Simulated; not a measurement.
Input

```
crystal:
  lattice:
    - [5.828594, 0.0, 0.0]
    - [2.9142970000000004, 5.047710472345556, 0.0]
    - [2.9142970000000004, 1.682570157448519, 4.759027072615858]
  atoms:
    - { symbol: Sr, position: [0.25000000000000006, 0.25, 0.25] }
    - { symbol: Sr, position: [0.75, 0.75, 0.75] }
    - { symbol: Nb, position: [0.0, 0.0, 0.0] }
    - { symbol: W, position: [0.5000000000000001, 0.5, 0.5] }
    - { symbol: O, position: [0.7567880000000001, 0.243212, 0.24321199999999998] }
    - { symbol: O, position: [0.24321200000000004, 0.756788, 0.756788] }
    - { symbol: O, position: [0.24321199999999998, 0.756788, 0.24321199999999998] }
    - { symbol: O, position: [0.7567879999999999, 0.243212, 0.756788] }
    - { symbol: O, position: [0.24321199999999998, 0.243212, 0.756788] }
    - { symbol: O, position: [0.756788, 0.756788, 0.24321199999999998] }
basis:
  ecutwfc: 420.0
kpoints:
  mp_grid:
    grid: [5, 5, 5]
hamiltonian:
  xc: lda
scf:
  convergence:
    dr2_threshold: 1.0e-07
  occupations:
    method: fermi_dirac
    width: 0.05
output:
  write_density: true
  write_potential: true
  volumetric_format: npy
  elf: true
  dos:
    de: 0.05
  forces: true
  stress: true
```

Command:

```sh
python scf_sr2nbwo6.py
```

Below, planes, directions and counts refer to the conventional cell (a = 8.24 Å, b = 8.24 Å, c = 8.24 Å, α = 90.00°, β = 90.00°, γ = 90.00°).

Space group Fm-3m; a structure from a database of computed crystals, not necessarily the ambient phase; not relaxed (largest force 1.8 eV/Å); computed pressure about −19 GPa in this cell; computed without spin polarisation.

Theory: DFT LDA, plane waves, PAW.

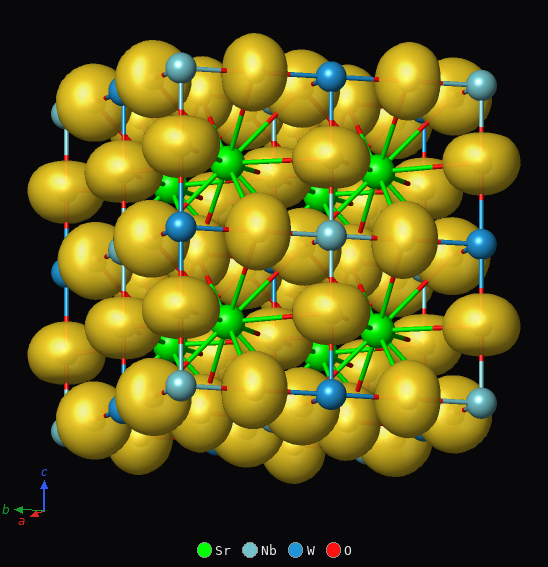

Sr2NbWO6. Isosurface of the electron localisation function at 0.6 (yellow), seen at an oblique angle. Only the valence region is drawn (cores and ρ < 0.01 e/Å³ removed). Sticks mark near contacts.

> Where are the electrons localised?

The surface consists of 24 regions wrapped around O (the valence shell of each), counted in one cell of 40 atoms. Regions shared between cells count once. Profiles from the grid: Nb–O (2.00 Å): the ELF peaks at about 0.80 in the valence shell of O, 0.6 Å from its nucleus, and drops to about 0.20 between the two atoms; no shared electron pair shows on this line. W–O (2.12 Å): the ELF peaks at about 0.80 in the valence shell of O, 0.6 Å from its nucleus, and is about 0.15 at the midpoint.

Cost: the run behind this (10 atoms in its input) took 6.3 s on one thread (processor not recorded). The program was a development build.
